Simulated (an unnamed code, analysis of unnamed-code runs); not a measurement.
# V_N-V_Al (−2) in a 54-atom cell of AlN (F-43m), part 2 of 2

How does the lattice of AlN (F-43m) respond to V_N-V_Al at charge −2, and which states lie at the filling edge? The model is a cell of 54 host atoms with 1 N and 1 Al taken out.

unnamed code; plane-wave PAW DFT, PBE; relaxation and single points of a defect supercell at fixed charge in a uniform background.

So far: Set-up; Relaxation, PBE.

## (3) Single point

Level of this step: plane-wave PAW DFT, PBE; single point of a charged defect supercell on the structure relaxed with PBE; PAW set soft_1 (unnamed code).

The relaxed structure is kept and the sampling changed to a 2×2×2 shifted mesh. This run also reports how far each state near the gap is spread.

The sampling is now a 2×2×2 shifted mesh.

File qm2.point/input.yaml:

```yaml
crystal:
  checkpoint: "../qm2.relax_smeared.run"
  host: checkpoint
total_charge: -2
basis:
  ecutwfc: 420
  xc_grid: 2
hamiltonian:
  xc: pbe
  pseudopotentials: { kind: paw, paw: { folder: soft_1 } }
kpoints:
  mp_grid: { grid: [2, 2, 2], shift: [0.5, 0.5, 0.5] }
scf:
  occupations: { method: fermi_dirac, width: 0.01 }
  max_iter: 60
output:
  forces: true
  eigenvalues: true
  charged_corrections:
    epsilon: 4.64
    static_epsilon: 8.51
    defect_position: [0.375, 0.375, 0.541667]
  eigenstates: { localisation: true }
  populations: true
  band_densities: [{ bands: [v1, v1] }, { bands: [c1, c1] }]
  write_density: true
  write_potential: true
  volumetric_format: npy
  elf: true
checkpoint:
  read: "../qm2.relax_smeared.run"
  write: "../qm2.point.run"
  compress: false
  write_wavefunctions: false
  write_every: 100000
```

Command:

```bash
$ dft run input.yaml --threads 4 --pin off --max-ram 7536MiB --backend cpu --events-out ev --progress --plain --runs-dir out
```

Numbers of over 12 decimals in the logs are rounded to 6 here.

What it wrote:

```text
[...]
Warning: the atoms were moved onto the symmetric positions of the space group found under crystal.symmetry.tolerance 1.0e-5 (fractional; [...]
Warning: at least one further symmetry operation maps every atom of the structure, as the run holds it, onto an atom to within 2.60e-5 (fractional), and is not used: no operation is sought that the atoms, as the run holds them, miss by more than 2.00e-5, [...]
Warning: checkpoint.read: the run can stay near the saved state's solution: 37 site(s) moved relative to the saved geometry (max |Δs| = 4.661e-6 fractional); [...]
crystal.checkpoint: the structure is that of <dir>, a `relax` run, at its step 6: its result, under pbe at a charge of -2 e; 52 atoms read, 0 with a starting moment; crystal.structure_sha256 for this input is
[...]
Crystal: 52 atoms, lattice volume = 575.972 Å³
Basis set: ecut = 420 eV, 11191 PW (Γ), exchange–correlation on 128×128×128 points (8 copies of the dense FFT grid, shifted against one another)
Bands: 157, of which v1, the nominal top of the filled ones, is band 105 counted from 1 (104 counted from 0)
Symmetry: 2 space group operations
[...]
k-points: 3 of 8 (time reversal used)
[...]
SCF iter   8: F=-24006.883193 eV  HF=-24006.883194 eV  |F-HF|=3.98e-8  |Δ(HF+E_count)|=   2.20e-9  Δρ=3.57e-6  dr2=7.99e-8  ethr=4.76e-11  ⟨swp⟩=16.0  Hψ=3593  notcnv=0
SCF 1 converged in 8 iterations: F = -24006.883193 eV  dr2 = 7.99e-8
[...]
SCF converged after 8 iterations
Free energy (F): -24006.883193 eV
[...]
Internal energy: -24006.883193 eV  (E = F + TS)
E sigma→0 (E₀):  -24006.883193 eV
Fermi energy:    8.875874 eV
[...]
--- Forces (eV/Å), atoms counted from 1 ---
  atom   1  Al    -0.00694915    -0.00694915     0.01555959
  atom   2  N      0.01085867     0.01085867    -0.03503203
  [... 8 atoms left out ...]
  atom  11  Al     0.00445435     0.00581030     0.00763598
  atom  12  N     -0.20339443     0.14165123     0.20603984
  [... 4 atoms left out ...]
  atom  17  Al    -0.01143662     0.00572285    -0.00608101
  [... 5 atoms left out ...]
  atom  23  Al     0.00581030     0.00445435     0.00763598
  atom  24  N      0.14165123    -0.20339443     0.20603984
  [... 2 atoms left out ...]
  atom  27  Al     0.00675640     0.00675640     0.16847908
  atom  28  N     -0.20482943    -0.20482943    -0.14062831
  [... 2 atoms left out ...]
  atom  31  Al    -0.17048895     0.01104508    -0.01140867
  [... 7 atoms left out ...]
  atom  39  Al     0.00572285    -0.01143662    -0.00608101
  [... 3 atoms left out ...]
  atom  43  Al     0.01104508    -0.17048895    -0.01140867
  [... 9 atoms left out ...]
  max |Σ_I F_I| component: 1.00e-5 eV/Å
--- Charged-cell corrections in eV (Makov–Payne, q = -2.000 e, ε = 4.640 of the electrons, 8.510 with the ions) ---
[...]
E_corr1          = +2.154614  (monopole, q²α_M/2εL)
  F Makov-Payne    = n/a  (the rows are of the electrons' constant alone; dft place-levels tells what screens the charge)
[...]
--- Band table (eV) ---
[...]
[... further k-points left out ...]
--- Löwdin populations: 52 sites ---
  site symbol       q [e]
     0     Al      1.9732
     1      N      6.0102
  [... 8 atoms left out ...]
    10     Al      1.9800
    11      N      6.0496
  [... 4 atoms left out ...]
    16     Al      1.9802
  [... 5 atoms left out ...]
    22     Al      1.9800
    23      N      6.0496
  [... 2 atoms left out ...]
    26     Al      2.2021
    27      N      6.0492
  [... 2 atoms left out ...]
    30     Al      2.2019
  [... 7 atoms left out ...]
    38     Al      1.9802
  [... 3 atoms left out ...]
    42     Al      2.2019
  [... 9 atoms left out ...]
  spilling = 0.007817 (of n_electrons = 210.000000)
--- Band densities, each state counted as filled ---
  window                                       electrons  max residual (eV)  cut levels
  bands: [v1, v1]                               2.000000             3.2e-9           0
  bands: [c1, c1]                               2.000000             2.7e-5           0
```

Wall time 27 s (4 threads of Arm Neoverse V1, shared host); peak memory 1.5 GiB; 1.7 min of CPU time.

Under PBE at a 2×2×2 shifted mesh the largest force component on this structure is 0.21 eV/Å, so it isn't at rest in these settings.

States next to the filling edge at the first k-point, on the run's own zero (eigenstates.tsv). The participation number counts the atoms that a state is spread over, of 52; bands count from 0.

| spin | band | energy (eV) | occupation | participation | largest share on | share |
| --- | --- | --- | --- | --- | --- | --- |
| both | 99 | 6.153 | 2.00 | 15.5 | N28 | 0.20 |
| both | 100 | 6.242 | 2.00 | 11.1 | N28 | 0.24 |
| both | 101 | 6.432 | 2.00 | 7.6 | N28 | 0.21 |
| both | 102 | 6.914 | 2.00 | 11.3 | Al31 | 0.16 |
| both | 103 | 7.666 | 2.00 | 3.8 | N28 | 0.49 |
| both | 104 | 7.814 | 2.00 | 3.8 | N12 | 0.35 |
| both | 105 | 10.247 | 0.00 | 17.7 | Al27 | 0.12 |
| both | 106 | 10.573 | 0.00 | 20.7 | Al27 | 0.12 |
| both | 107 | 10.707 | 0.00 | 46.1 | Al3 | 0.03 |
| both | 108 | 10.836 | 0.00 | 43.2 | N50 | 0.05 |
| both | 109 | 10.925 | 0.00 | 36.7 | Al31 | 0.07 |

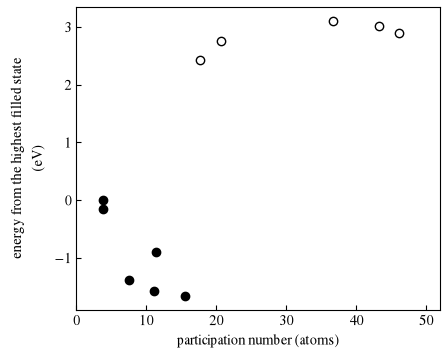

States next to the filling edge at the first k-point: energy against spread. Filled marks are occupied, open marks empty.

Under PBE at the first k-point of a 2×2×2 shifted mesh, the highest filled state is spread over 4 of 52 atoms, and the lowest empty one, 2.43 eV above it, is spread over 18 of 52 atoms.

Valence electrons by atom (Löwdin), nearest atoms first, with the excess over far atoms of the same element, which can also hold differences between inequivalent host sites (the log counts sites from 0):

| atom | distance from the centre (Å) | electrons | excess |
| --- | --- | --- | --- |
| Al27 | 2.35 | 2.202 | 0.228 |
| Al31 | 2.36 | 2.202 | 0.227 |
| Al43 | 2.36 | 2.202 | 0.227 |
| N12 | 2.57 | 6.050 | 0.039 |
| N24 | 2.57 | 6.050 | 0.039 |
| N28 | 2.58 | 6.049 | 0.039 |
| Al11 | 3.22 | 1.980 | 0.006 |
| Al23 | 3.22 | 1.980 | 0.006 |

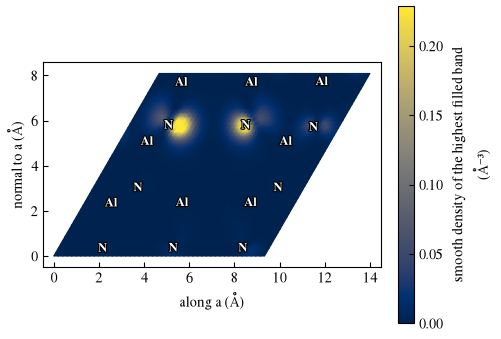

Smooth density of the highest filled band in the ac plane at fractional y = 0.375, through the centre, with atoms of Al and N within 0.45 Å of it.

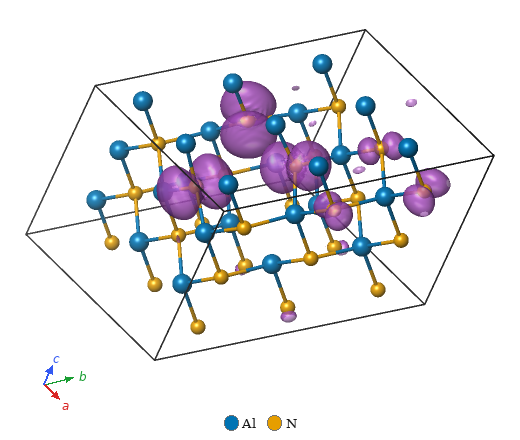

Surface of smooth density of the highest filled band = 0.023 Å⁻³, which holds about 70 % of the integral of its size.

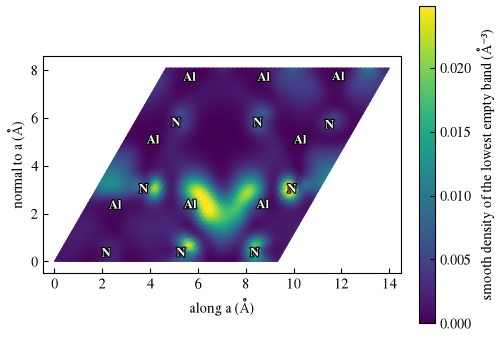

Smooth density of the lowest empty band in the ac plane at fractional y = 0.375, through the centre, with atoms of Al and N within 0.45 Å of it.

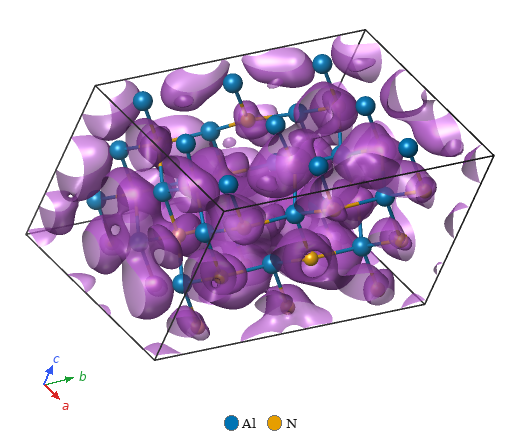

Surface of smooth density of the lowest empty band = 0.0035 Å⁻³, which holds about 70 % of the integral of its size.

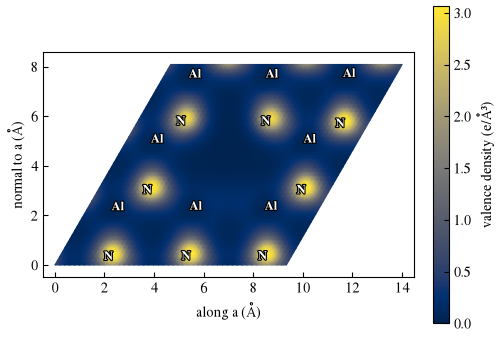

Valence density in the ac plane at fractional y = 0.375, through the centre, with atoms of Al and N within 0.45 Å of it. It is the smooth field of the valence electrons, not physical close to the nuclei.

From the caveats of place-levels on the PBE run of this state at a 2×2×2 shifted mesh, each cut to its opening words:

- charge −2: it parts from the run at its places by a charge that spreads by about 1.4 Å along one vector (1.3 Å or more is wide), by its potential at epsilon 4.64, taken [...]
- charge −2: its alignment with the host at atomic sites is doubtful: the mean over the far sites moves by +0.0558 eV from their farther parts to their nearer, more than [...]
- charge −2: the far atoms show a dipole or second moment of the defect's charge, for which the correction takes or leaves out 0.99 eV: further moments aren't read, and the [...]
- charge −2: its displacements don't fall off away from the defect: farther atoms stand 0.017 Å off the host's places

## (4) What came out

- charge: −2
- total moment: none, the run has no spin polarisation
- energy gained in the first finished relaxation of this state as set up: 2.44 eV, from the randomly displaced start
- largest displacement from the ideal sites: 0.19 Å
- atoms nearest to the centre: Al 2.35, Al 2.36, Al 2.36, N 2.57, N 2.57, N 2.58 Å
- highest filled state at the first k-point: spread over 4 of 52 atoms
- lowest empty state at the first k-point: 2.43 eV above it, spread over 18 of 52 atoms

**Reading.** At charge −2 the cell relaxes by 2.44 eV from its start (a figure that depends in part on that start) in its first finished relaxation; after the last one (PBE) atoms stand up to 0.19 Å from the ideal sites; at the first k-point the highest filled state is spread over 4 of 52 atoms and the lowest empty one lies 2.43 eV above it. place-levels (PBE) holds charge −2 at 0 μB (lowest) and 2 μB (2.20 eV over the lowest). The energy fell by 2.435 eV from the randomly displaced start; against the sites as typed, N12 ends farthest off, by 0.19 Å, once the mean shift is taken out. Against a neutral run at the same places, place-levels reads the difference in charge as wide (1.43 Å where it is widest against the cell, wide from 1.32 Å); the carrier so read can be that of either run. Keep in mind: PBE makes the gap too small and tends to spread out bound carriers; force components of up to 0.21 eV/Å remain in a run at the final settings.

[Logs are printed without paths, hosts, clocks, repeated set-up lines and the standing remarks that a program may print on its own settings, such as how far it seeks lower states.]

[Hosts, paths, dates, database ids (printed as entryN), source tags and the programs' standing remarks are cut or masked in the printed files.]

[A defect's name tells the site on which it was built; relaxed atoms can leave that site.]

[For some hosts the program warned that the k-mesh of the response run may be too coarse for force constants and the static dielectric constant; such warnings are not shown here.]
